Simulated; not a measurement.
# Rh_Be in Be3N2 (P6_3/mmc), charge +1

How does the lattice of Be3N2 (P6_3/mmc) respond to Rh_Be at charge +1, and which states lie at the filling edge? The model is a cell of 120 host atoms with 1 Be taken out and 1 Rh put in.

Main program and level: unnamed code; plane-wave PAW DFT, PBEsol; relaxation and single points of a defect supercell at fixed charge in a uniform background.

### 1. Set-up

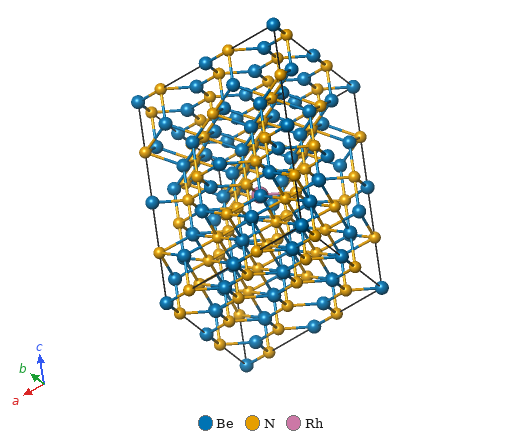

The cell as given, from a free direction (beryllium blue, nitrogen orange, rhodium pink). Some periodic images of atoms are drawn too.

The cell holds 120 atoms: 71 Be, 48 N and 1 Rh. Its edges and angles: a = 9.829 Å, b = 9.829 Å, c = 9.710 Å, α = 90.0°, β = 90.0°, γ = 120.0°. It derives from Be3N2 (space group P6_3/mmc). Nearest the centre at fractional (0.500, 0.500, 0.750): Rh106 at 0.00 Å, N118 at 1.64 Å, N119 at 1.64 Å, N30 at 1.64 Å, Be94 at 2.34 Å, Be97 at 2.34 Å, Be9 at 2.34 Å, Be6 at 2.34 Å. The cell carries charge +1.

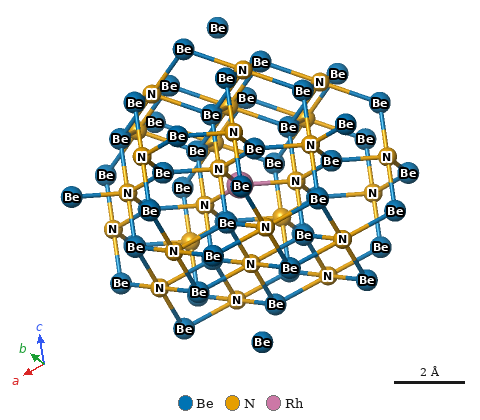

The atoms within 5 Å of the centre. Bonds to atoms that aren't drawn are left out.

Known beforehand: the electronic dielectric constant, (4.54, 4.54, 5.47), and the static one, (11.71, 11.71, 32.82), computed on the host (DFPT, PBEsol).

The cell's shortest repeat is 9.7 Å.

### 2. Geometry, PBEsol

Each atom starts 0.05 Å or so off its site in a random direction: a symmetric start keeps its symmetry, and would miss off-centre moves and Jahn–Teller distortions. Forces are taken at one point at (¼, ¼, ¼). The cell holds 1 electron fewer than the neutral one, with a uniform background that keeps it neutral on the whole.

The input, qp1.relax/input.yaml:

```yaml
crystal:
  lattice:
    - [8.51188336, 4.91433815, 0.0]
    - [-8.51188336, 4.91433815, 0.0]
    - [0.0, 0.0, 9.71005664]
  atoms:
    - { symbol: Be, position: [0.0, 0.33333333, 0.07824696] }
    - { symbol: Be, position: [0.16666667, 0.16666667, 0.07824696] }
    - { symbol: Be, position: [0.33333333, 0.0, 0.07824696] }
    - { symbol: Be, position: [0.0, 0.16666667, 0.57824696] }
    - { symbol: Be, position: [0.16666667, 0.0, 0.57824696] }
    - { symbol: Be, position: [0.33333333, 0.33333333, 0.57824696] }
    - { symbol: Be, position: [0.0, 0.16666667, 0.92175304] }
    - { symbol: Be, position: [0.16666667, 0.0, 0.92175304] }
    - { symbol: Be, position: [0.33333333, 0.33333333, 0.92175304] }
    - { symbol: Be, position: [0.0, 0.33333333, 0.42175304] }
    - { symbol: Be, position: [0.16666667, 0.16666667, 0.42175304] }
    - { symbol: Be, position: [0.33333333, 0.0, 0.42175304] }
    - { symbol: Be, position: [0.0, 0.0, 0.25] }
    - { symbol: Be, position: [0.16666667, 0.33333333, 0.25] }
    - { symbol: Be, position: [0.33333333, 0.16666667, 0.25] }
    - { symbol: Be, position: [0.0, 0.0, 0.75] }
    - { symbol: Be, position: [0.16666667, 0.33333333, 0.75] }
    - { symbol: Be, position: [0.33333333, 0.16666667, 0.75] }
    - { symbol: "N", position: [0.0, 0.0, 0.0] }
    - { symbol: "N", position: [0.16666667, 0.33333333, 0.0] }
    - { symbol: "N", position: [0.33333333, 0.16666667, 0.0] }
    - { symbol: "N", position: [0.0, 0.0, 0.5] }
    - { symbol: "N", position: [0.16666667, 0.33333333, 0.5] }
    - { symbol: "N", position: [0.33333333, 0.16666667, 0.5] }
    - { symbol: "N", position: [0.0, 0.33333333, 0.25] }
    - { symbol: "N", position: [0.16666667, 0.16666667, 0.25] }
    - { symbol: "N", position: [0.33333333, 0.0, 0.25] }
    - { symbol: "N", position: [0.0, 0.16666667, 0.75] }
    - { symbol: "N", position: [0.16666667, 0.0, 0.75] }
    - { symbol: "N", position: [0.33333333, 0.33333333, 0.75] }
    - { symbol: Be, position: [0.0, 0.83333333, 0.07824696] }
    - { symbol: Be, position: [0.16666667, 0.66666667, 0.07824696] }
    - { symbol: Be, position: [0.33333333, 0.5, 0.07824696] }
    - { symbol: Be, position: [0.0, 0.66666667, 0.57824696] }
    - { symbol: Be, position: [0.16666667, 0.5, 0.57824696] }
    - { symbol: Be, position: [0.33333333, 0.83333333, 0.57824696] }
    - { symbol: Be, position: [0.0, 0.66666667, 0.92175304] }
    - { symbol: Be, position: [0.16666667, 0.5, 0.92175304] }
    - { symbol: Be, position: [0.33333333, 0.83333333, 0.92175304] }
    - { symbol: Be, position: [0.0, 0.83333333, 0.42175304] }
    - { symbol: Be, position: [0.16666667, 0.66666667, 0.42175304] }
    - { symbol: Be, position: [0.33333333, 0.5, 0.42175304] }
    - { symbol: Be, position: [0.0, 0.5, 0.25] }
    - { symbol: Be, position: [0.16666667, 0.83333333, 0.25] }
    - { symbol: Be, position: [0.33333333, 0.66666667, 0.25] }
    - { symbol: Be, position: [0.0, 0.5, 0.75] }
    - { symbol: Be, position: [0.16666667, 0.83333333, 0.75] }
    - { symbol: Be, position: [0.33333333, 0.66666667, 0.75] }
    - { symbol: "N", position: [0.0, 0.5, 0.0] }
    - { symbol: "N", position: [0.16666667, 0.83333333, 0.0] }
    - { symbol: "N", position: [0.33333333, 0.66666667, 0.0] }
    - { symbol: "N", position: [0.0, 0.5, 0.5] }
    - { symbol: "N", position: [0.16666667, 0.83333333, 0.5] }
    - { symbol: "N", position: [0.33333333, 0.66666667, 0.5] }
    - { symbol: "N", position: [0.0, 0.83333333, 0.25] }
    - { symbol: "N", position: [0.16666667, 0.66666667, 0.25] }
    - { symbol: "N", position: [0.33333333, 0.5, 0.25] }
    - { symbol: "N", position: [0.0, 0.66666667, 0.75] }
    - { symbol: "N", position: [0.16666667, 0.5, 0.75] }
    - { symbol: "N", position: [0.33333333, 0.83333333, 0.75] }
    - { symbol: Be, position: [0.5, 0.33333333, 0.07824696] }
    - { symbol: Be, position: [0.66666667, 0.16666667, 0.07824696] }
    - { symbol: Be, position: [0.83333333, 0.0, 0.07824696] }
    - { symbol: Be, position: [0.5, 0.16666667, 0.57824696] }
    - { symbol: Be, position: [0.66666667, 0.0, 0.57824696] }
    - { symbol: Be, position: [0.83333333, 0.33333333, 0.57824696] }
    - { symbol: Be, position: [0.5, 0.16666667, 0.92175304] }
    - { symbol: Be, position: [0.66666667, 0.0, 0.92175304] }
    - { symbol: Be, position: [0.83333333, 0.33333333, 0.92175304] }
    - { symbol: Be, position: [0.5, 0.33333333, 0.42175304] }
    - { symbol: Be, position: [0.66666667, 0.16666667, 0.42175304] }
    - { symbol: Be, position: [0.83333333, 0.0, 0.42175304] }
    - { symbol: Be, position: [0.5, 0.0, 0.25] }
    - { symbol: Be, position: [0.66666667, 0.33333333, 0.25] }
    - { symbol: Be, position: [0.83333333, 0.16666667, 0.25] }
    - { symbol: Be, position: [0.5, 0.0, 0.75] }
    - { symbol: Be, position: [0.66666667, 0.33333333, 0.75] }
    - { symbol: Be, position: [0.83333333, 0.16666667, 0.75] }
    - { symbol: "N", position: [0.5, 0.0, 0.0] }
    - { symbol: "N", position: [0.66666667, 0.33333333, 0.0] }
    - { symbol: "N", position: [0.83333333, 0.16666667, 0.0] }
    - { symbol: "N", position: [0.5, 0.0, 0.5] }
    - { symbol: "N", position: [0.66666667, 0.33333333, 0.5] }
    - { symbol: "N", position: [0.83333333, 0.16666667, 0.5] }
    - { symbol: "N", position: [0.5, 0.33333333, 0.25] }
    - { symbol: "N", position: [0.66666667, 0.16666667, 0.25] }
    - { symbol: "N", position: [0.83333333, 0.0, 0.25] }
    - { symbol: "N", position: [0.5, 0.16666667, 0.75] }
    - { symbol: "N", position: [0.66666667, 0.0, 0.75] }
    - { symbol: "N", position: [0.83333333, 0.33333333, 0.75] }
    - { symbol: Be, position: [0.5, 0.83333333, 0.07824696] }
    - { symbol: Be, position: [0.66666667, 0.66666667, 0.07824696] }
    - { symbol: Be, position: [0.83333333, 0.5, 0.07824696] }
    - { symbol: Be, position: [0.5, 0.66666667, 0.57824696] }
    - { symbol: Be, position: [0.66666667, 0.5, 0.57824696] }
    - { symbol: Be, position: [0.83333333, 0.83333333, 0.57824696] }
    - { symbol: Be, position: [0.5, 0.66666667, 0.92175304] }
    - { symbol: Be, position: [0.66666667, 0.5, 0.92175304] }
    - { symbol: Be, position: [0.83333333, 0.83333333, 0.92175304] }
    - { symbol: Be, position: [0.5, 0.83333333, 0.42175304] }
    - { symbol: Be, position: [0.66666667, 0.66666667, 0.42175304] }
    - { symbol: Be, position: [0.83333333, 0.5, 0.42175304] }
    - { symbol: Be, position: [0.5, 0.5, 0.25] }
    - { symbol: Be, position: [0.66666667, 0.83333333, 0.25] }
    - { symbol: Be, position: [0.83333333, 0.66666667, 0.25] }
    - { symbol: Rh, position: [0.5, 0.5, 0.75] }
    - { symbol: Be, position: [0.66666667, 0.83333333, 0.75] }
    - { symbol: Be, position: [0.83333333, 0.66666667, 0.75] }
    - { symbol: "N", position: [0.5, 0.5, 0.0] }
    - { symbol: "N", position: [0.66666667, 0.83333333, 0.0] }
    - { symbol: "N", position: [0.83333333, 0.66666667, 0.0] }
    - { symbol: "N", position: [0.5, 0.5, 0.5] }
    - { symbol: "N", position: [0.66666667, 0.83333333, 0.5] }
    - { symbol: "N", position: [0.83333333, 0.66666667, 0.5] }
    - { symbol: "N", position: [0.5, 0.83333333, 0.25] }
    - { symbol: "N", position: [0.66666667, 0.66666667, 0.25] }
    - { symbol: "N", position: [0.83333333, 0.5, 0.25] }
    - { symbol: "N", position: [0.5, 0.66666667, 0.75] }
    - { symbol: "N", position: [0.66666667, 0.5, 0.75] }
    - { symbol: "N", position: [0.83333333, 0.83333333, 0.75] }
  host:
    repeats: [2, 2, 1]
    atoms:
      - { symbol: Be, position: [0.0, 0.66666667, 0.07824696] }
      - { symbol: Be, position: [0.33333333, 0.33333333, 0.07824696] }
      # ... 28 more atoms of the perfect host
total_charge: 1
basis:
  ecutwfc: 420
  xc_grid: 2
hamiltonian:
  xc: pbesol
kpoints:
  mp_grid: { grid: [1, 1, 1], shift: [0.25, 0.25, 0.25] }
scf:
  occupations: { method: fixed }
  max_iter: 80
output:
  forces: true
  charged_corrections:
    epsilon: [4.54, 4.54, 5.47]
    static_epsilon: [11.71, 11.71, 32.82]
    defect_position: [0.5, 0.5, 0.75]
relax:
  f_tol: 0.02
  max_steps: 80
  random_displacement: { amplitude: 0.05, seed: 6997 }
checkpoint:
  write: "../qp1.relax.run"
  compress: false
  write_wavefunctions: true
  write_every: 100000
```

Command:

```
dft run input.yaml --threads 8 --pin off --max-ram 22609MiB --backend cpu --events-out ev --progress --plain --runs-dir out
```

Numbers of over 12 decimals in the logs are rounded to 6 here.

What it wrote:

```text
[... repeated set-up lines and file paths are left out, and long positions are rounded to six places ...]
Engine: dft, aarch64-unknown-linux-gnu
Pseudopotentials: kind: paw
Pseudopotential: Be, paw, valence charge 2, recommended cutoff 420 eV (normal), Be.paw
Pseudopotential: N, paw, valence charge 5, recommended cutoff 420 eV (normal), N.paw
Pseudopotential: Rh, paw, valence charge 17, recommended cutoff 420 eV (normal), Rh.paw
Functional definition: PBEsol
  exchange = pbesol_x
  correlation = pbesol_c
Crystal: 120 atoms, lattice volume = 812.349 Å³
Basis set: ecut = 420 eV, 15933 PW (Γ), exchange–correlation on 144×144×144 points (8 copies of the dense FFT grid, shifted against one another)
Bands: 319, of which v1, the nominal top of the filled ones, is band 199 counted from 1 (198 counted from 0)
Symmetry: 1 space group operations
k-points: 1
Non-local potential: Be, projectors of the file, l = 0: 2, l = 1: 2, l = 2: 1
Non-local potential: N, projectors of the file, l = 0: 2, l = 1: 2, l = 2: 1
Non-local potential: Rh, projectors of the file, l = 0: 3, l = 1: 2, l = 2: 2, l = 3: 1
PAW form: soft (Blöchl's): semilocal exchange-correlation on the pseudo side does not see the compensation charge
PAW frozen core: Be, regenerated for the run's functional, and the local potential with it (the file was generated under x = pbe(κ = 0.804, μ = 0.219515), c = pbe(β = 0.066725))
PAW frozen core: N, regenerated for the run's functional, and the local potential with it (the file was generated under x = pbe(κ = 0.804, μ = 0.219515), c = pbe(β = 0.066725))
PAW frozen core: Rh, regenerated for the run's functional, and the local potential with it (the file was generated under x = pbe(κ = 0.804, μ = 0.219515), c = pbe(β = 0.066725))
PAW one-centre angular grid: Be, 110 points (default); XC on 64 Gauss nodes
PAW one-centre angular grid: N, 110 points (default); XC on 64 Gauss nodes
PAW one-centre angular grid: Rh, 590 points (default); XC on 64 Gauss nodes
Initial density: superposition of atomic densities (neutral atoms scaled as one to the charged cell's electrons: chi_scale 0, normalization atom), corrected by the library's trained network
Initial wavefunctions: pseudopotential atomic-orbital guess
Functional: x = pbesol(κ = 0.804, μ = 0.123457), c = pbesol(β = 0.046)
SCF iter   1: F=—  HF=-31050.696049 eV  |F-HF|=—  |Δ(HF+E_count)|=         —  Δρ=1.32e-2  dr2=1.05e0  ethr=1.77e-3  ⟨swp⟩=5.0  Hψ=1177  notcnv=0  defer=118
preconditioner: auto → Resta (q_TF=auto, 2.422 Å⁻¹)  ε∞=3.8  [insulator: Δε(μ)=1.328 eV  Ē_g=15.411 eV  n_scr=198 (ndim 8)  ℏωp=25.7 eV  f_vac=0.000  ε∞_Penn≈3.8]
SCF iter   2: F=—  HF=-31050.443886 eV  |F-HF|=—  |Δ(HF+E_count)|=   2.52e-1  Δρ=6.15e-3  dr2=1.53e-1  ethr=2.64e-4  ⟨swp⟩=3.0  Hψ=529  notcnv=0  defer=118
SCF iter   3: F=—  HF=-31050.394835 eV  |F-HF|=—  |Δ(HF+E_count)|=   4.91e-2  Δρ=2.58e-3  dr2=3.94e-2  ethr=3.83e-5  ⟨swp⟩=3.0  Hψ=407  notcnv=0  defer=118
SCF iter   4: F=—  HF=-31050.382616 eV  |F-HF|=—  |Δ(HF+E_count)|=   1.22e-2  Δρ=6.74e-4  dr2=4.37e-3  ethr=9.90e-6  ⟨swp⟩=3.0  Hψ=407  notcnv=0  defer=118
SCF iter   5: F=—  HF=-31050.381569 eV  |F-HF|=—  |Δ(HF+E_count)|=   1.05e-3  Δρ=2.52e-4  dr2=3.86e-4  ethr=1.10e-6  ⟨swp⟩=2.0  Hψ=527  notcnv=0  defer=118
SCF iter   6: F=—  HF=-31050.381497 eV  |F-HF|=—  |Δ(HF+E_count)|=   7.15e-5  Δρ=8.38e-5  dr2=5.27e-5  ethr=9.71e-8  ⟨swp⟩=2.0  Hψ=402  notcnv=0  defer=118
SCF iter   7: F=-31050.381485 eV  HF=-31050.381485 eV  |F-HF|=7.37e-8  |Δ(HF+E_count)|=   1.19e-5  Δρ=2.00e-5  dr2=1.83e-6  ethr=2.51e-9  ⟨swp⟩=5.0  Hψ=788  notcnv=0
SCF 1 converged in 7 iterations: F = -31050.381485 eV  dr2 = 1.83e-6
  greatest PAW one-centre occupation: 1.000 electrons in one spin orbital (limit 2), on the Rh atom at site 105 (counted from 0), in its partial waves of l = 0
relax step   1: F+E_penalty+E_count = -31050.38148523 eV  Δ(F+E_penalty+E_count) = +0.000e0 eV  max|allowed force component| = 9.899e0 eV/Å  Δτ_max = 0.0000 Å  (7 SCF iters, dr2 threshold 1.00e-5 eV, accepted)
[...]
relax step   2: F+E_penalty+E_count = -31055.33252959 eV  Δ(F+E_penalty+E_count) = -4.951e0 eV  max|allowed force component| = 2.965e0 eV/Å  Δτ_max = 0.1212 Å  (6 SCF iters, dr2 threshold 1.00e-4 eV, accepted)
relax step   3: F+E_penalty+E_count = -31056.37816468 eV  Δ(F+E_penalty+E_count) = -1.046e0 eV  max|allowed force component| = 2.979e0 eV/Å  Δτ_max = 0.2000 Å  (8 SCF iters, dr2 threshold 1.00e-4 eV, accepted)
relax step   4: F+E_penalty+E_count = -31056.77411779 eV  Δ(F+E_penalty+E_count) = -3.960e-1 eV  max|allowed force component| = 3.279e-1 eV/Å  Δτ_max = 0.2000 Å  (7 SCF iters, dr2 threshold 1.00e-4 eV, accepted)
relax step   5: F+E_penalty+E_count = -31056.81067985 eV  Δ(F+E_penalty+E_count) = -3.656e-2 eV  max|allowed force component| = 1.299e-1 eV/Å  Δτ_max = 0.0223 Å  (7 SCF iters, dr2 threshold 6.72e-6 eV, accepted)
relax step   6: F+E_penalty+E_count = -31056.79405767 eV  Δ(F+E_penalty+E_count) = +1.662e-2 eV  max|allowed force component| = 4.142e-1 eV/Å  Δτ_max = 0.0849 Å  (9 SCF iters, dr2 threshold 1.05e-6 eV, rejected (line search))
[...]
relax step  20: F+E_penalty+E_count = -31056.94025999 eV  Δ(F+E_penalty+E_count) = -9.169e-3 eV  max|allowed force component| = 8.487e-2 eV/Å  Δτ_max = 0.1418 Å  (7 SCF iters, dr2 threshold 3.39e-6 eV, accepted)
relax step  21: F+E_penalty+E_count = -31056.93995264 eV  Δ(F+E_penalty+E_count) = +3.074e-4 eV  max|allowed force component| = 1.232e-1 eV/Å  Δτ_max = 0.0071 Å  (5 SCF iters, dr2 threshold 7.20e-6 eV, rejected (line search))
relax step  22: F+E_penalty+E_count = -31056.94230597 eV  Δ(F+E_penalty+E_count) = -2.046e-3 eV  max|allowed force component| = 4.083e-2 eV/Å  Δτ_max = 0.0034 Å  (7 SCF iters, accepted)
relax step  23: F+E_penalty+E_count = -31056.89945058 eV  Δ(F+E_penalty+E_count) = +4.286e-2 eV  max|allowed force component| = 5.493e-1 eV/Å  Δτ_max = 0.1000 Å  (10 SCF iters, rejected (line search))
relax step  24: F+E_penalty+E_count = -31056.94566898 eV  Δ(F+E_penalty+E_count) = -3.363e-3 eV  max|allowed force component| = 6.579e-2 eV/Å  Δτ_max = 0.0490 Å  (10 SCF iters, accepted)
relax step  25: F+E_penalty+E_count = -31056.94995968 eV  Δ(F+E_penalty+E_count) = -4.291e-3 eV  max|allowed force component| = 3.025e-2 eV/Å  Δτ_max = 0.0304 Å  (7 SCF iters, dr2 threshold 1.00e-6 eV, accepted)
relax step  26: F+E_penalty+E_count = -31056.95003643 eV  Δ(F+E_penalty+E_count) = -7.675e-5 eV  max|allowed force component| = 3.088e-2 eV/Å  Δτ_max = 0.0119 Å  (7 SCF iters, accepted)
relax step  27: F+E_penalty+E_count = -31056.95008164 eV  Δ(F+E_penalty+E_count) = -4.520e-5 eV  max|allowed force component| = 2.423e-2 eV/Å  Δτ_max = 0.0122 Å  (8 SCF iters, accepted)
relax step  28: F+E_penalty+E_count = -31056.95020243 eV  Δ(F+E_penalty+E_count) = -1.208e-4 eV  max|allowed force component| = 2.386e-2 eV/Å  Δτ_max = 0.0098 Å  (8 SCF iters, accepted)
[...]
relax step  29: F+E_penalty+E_count = -31056.95030604 eV  Δ(F+E_penalty+E_count) = -1.036e-4 eV  max|allowed force component| = 4.818e-3 eV/Å  Δτ_max = 0.0047 Å  (6 SCF iters, accepted)
NSCF: frozen V_eff on 1 k-points
the band table was solved once a step of the walk had ended and its energy, with any forces and stress, was formed, with the checks that follow a solve (1634 applications of the Hamiltonian). They found nothing against the state; [...]
SCF converged after 6 iterations
Free energy (F): -31056.950306 eV
Harris-Foulkes:  -31056.950306 eV  (|F-HF|=7.63e-9)
Internal energy: -31056.950306 eV  (E = F + TS)
E sigma→0 (E₀):  -31056.950306 eV
Fermi energy:    9.464719 eV
--- Per-component energies (eV) ---
  E_band       = 457.609715
  E_kinetic    = 8522.232600
  E_local      = -12957.625478  (includes V_loc(G=0)·N_el)
  E_nonlocal   = 2874.404359
  E_hartree    = 4407.734090
  E_xc         = -4531.170304
  E_vxc        = -5483.829478  (∫ρ·V_xc dr)
  E_paw        = -13488.019696  (= ΣΔE_a)
  E_vpaw       = -1313.043131  (= ΣTr[D̂ρ^β])
  E_aug_tail   = 0.005373  (compensation charges beyond the density's cutoff)
  E_ewald      = -15886.812916
  E_core_change = 2.301668  (= ΣΔE_core)
  E_smearing   = -0.000000  (= −TS)
  E_closure    = -0.000000  (closes the sum)
  E_deformation_potential = 19.015925  (in the stress; not in F)
  Σ components = -31056.950306   (vs F -31056.950306, Δ=0.00e0)
--- Forces (eV/Å), atoms counted from 1 ---
  atom   1  Be    -0.00025664     0.00017813     0.00018311
  atom   2  Be    -0.00059240    -0.00099179     0.00087502
  [... 3 atoms left out ...]
  atom   6  Be     0.00159405    -0.00042766    -0.00006926
  [... 2 atoms left out ...]
  atom   9  Be    -0.00089425     0.00071329    -0.00411376
  [... 20 atoms left out ...]
  atom  30  N      0.00008527     0.00053557     0.00191285
  [... 63 atoms left out ...]
  atom  94  Be     0.00053221     0.00196990    -0.00038870
  atom  95  Be     0.00056695     0.00081917    -0.00281711
  [... 1 atom left out ...]
  atom  97  Be    -0.00003942     0.00002684    -0.00077720
  atom  98  Be    -0.00063967     0.00025208     0.00019884
  [... 7 atoms left out ...]
  atom 106  Rh     0.00117766     0.00094937    -0.00001830
  [... 11 atoms left out ...]
  atom 118  N      0.00116491     0.00318434    -0.00099754
  atom 119  N     -0.00064584     0.00183983     0.00042325
  [... 1 atom left out ...]
  max |Σ_I F_I| component: 5.62e-5 eV/Å
--- Charged-cell corrections in eV (Makov–Payne, q = +1.000 e, ε = [11.710, 11.710, 32.820]) ---
  F (periodic)     = -31056.950306  (uncorrected; the corrections below are reported, never added to it)
  E_corr1          = +0.124288  (monopole, q²α_M/2ε̄L, of the cell on which ε is isotropic)
  F Makov-Payne    = -31056.826018  (F + E_corr1; no measured alignment; for a localised charge, not one spread in a band: unchecked)
  no potential alignment in this run, which stands beside a crystal: run the host's input off dft write-host-input, and read the two finished runs by dft place-levels (neither reads a slab, a wire or a sheet, whose cell leaves a vacuum)
--- Band table (eV) ---
  k-point 0: bands = ["-70.0588", "-38.6368", "-38.6052", "-37.0417", [... 311 left out ...] "19.7974", "19.8639", "19.8935", "19.9325"]
--- Relaxed structure (29 steps of the walk, 23 accepted, 0 SCFs on fresh bases) ---
  F+E_penalty+E_count = -31056.95030604 eV   max|allowed force component| = 4.818e-3 eV/Å
  atoms:
    - { symbol: Be, position: [-0.005712, 0.330305, 0.079690] }
    - { symbol: Be, position: [0.165256, 0.162324, 0.079352] }
    [... 3 atoms left out ...]
    - { symbol: Be, position: [0.332536, 0.327065, 0.571115] }
    [... 2 atoms left out ...]
    - { symbol: Be, position: [0.326233, 0.332946, 0.927931] }
    [... 20 atoms left out ...]
    - { symbol: N, position: [0.312653, 0.313306, 0.749662] }
    [... 63 atoms left out ...]
    - { symbol: Be, position: [0.493276, 0.668340, 0.571343] }
    - { symbol: Be, position: [0.673916, 0.505868, 0.571563] }
    [... 1 atom left out ...]
    - { symbol: Be, position: [0.505275, 0.674370, 0.927943] }
    - { symbol: Be, position: [0.667673, 0.493831, 0.928116] }
    [... 7 atoms left out ...]
    - { symbol: Rh, position: [0.501962, 0.502512, 0.747185] }
    [... 11 atoms left out ...]
    - { symbol: N, position: [0.499040, 0.689771, 0.749753] }
    - { symbol: N, position: [0.689122, 0.499393, 0.750141] }
    [... 1 atom left out ...]
```

Elapsed: 5.9 min, on 8 threads of Arm Neoverse V2, shared host; peak memory 1.8 GiB.

(Part 1 of 2 ends here.)

[Logs are printed without paths, hosts, clocks, repeated set-up lines and the standing remarks that a program may print on its own settings, such as how far it seeks lower states.]

[Hosts, paths, dates, database ids (printed as entryN), source tags and the programs' standing remarks are cut or masked in the printed files.]

[A defect's name tells the site on which it was built; relaxed atoms can leave that site.]

[For some hosts the program warned that the k-mesh of the response run may be too coarse for force constants and the static dielectric constant; such warnings are not shown here.]
